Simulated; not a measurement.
# Y: phonon dispersion

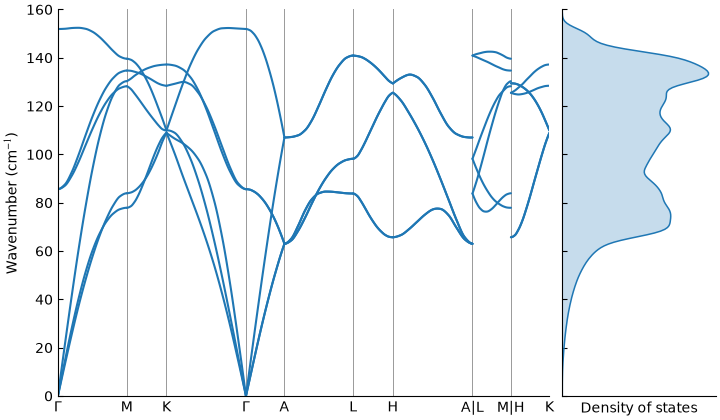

Y in the hexagonal space group P6₃/mmc, with a = 3.658 Å and c = 5.668 Å. The phonons were computed with PBE from force constants that density-functional perturbation theory gave on 3 × 3 × 2 wavevectors (a plane-wave cutoff of 420 eV and 9 × 9 × 6 k-points), at the computed lattice constants. The density of states is smoothed a little.

On the lines shown the spectrum ends at 152 cm⁻¹, between Γ and M, about 30 % of the way from Γ. The density of states peaks near 134 cm⁻¹; half of all modes lie below 106 cm⁻¹. Next to Γ, towards M, the slopes of the three acoustic branches are 2.4, 2.7 and 4.0 km/s; these are the speeds of sound in that direction. Along Γ–A, for example, the two lowest branches coincide: they are the transverse acoustic pair, which reaches 63.0 cm⁻¹ at A. The zero-point energy comes to 19.2 meV per atom.

| point | frequencies (cm⁻¹) |
| --- | --- |
| Γ | 0.0 (3×), 85.6 (2×), 152 |
| M | 77.9, 83.9, 128, 130, 135, 140 |
| K | 109 (2×), 110 (2×), 128, 137 |
| A | 63.0 (4×), 107 (2×) |
| L | 83.8 (2×), 98.2 (2×), 141 (2×) |
| H | 65.7 (2×), 126 (2×), 129 (2×) |

Cost of the run (DFPT phonons and electron-phonon coupling, PBE, Y, 2 atoms, k-mesh 9×9×6, cutoff 420 eV, q-mesh 3×3×2, dense mesh 12×12×8): 3.3 min of wall time on 4 threads of Arm Neoverse V1, shared host.
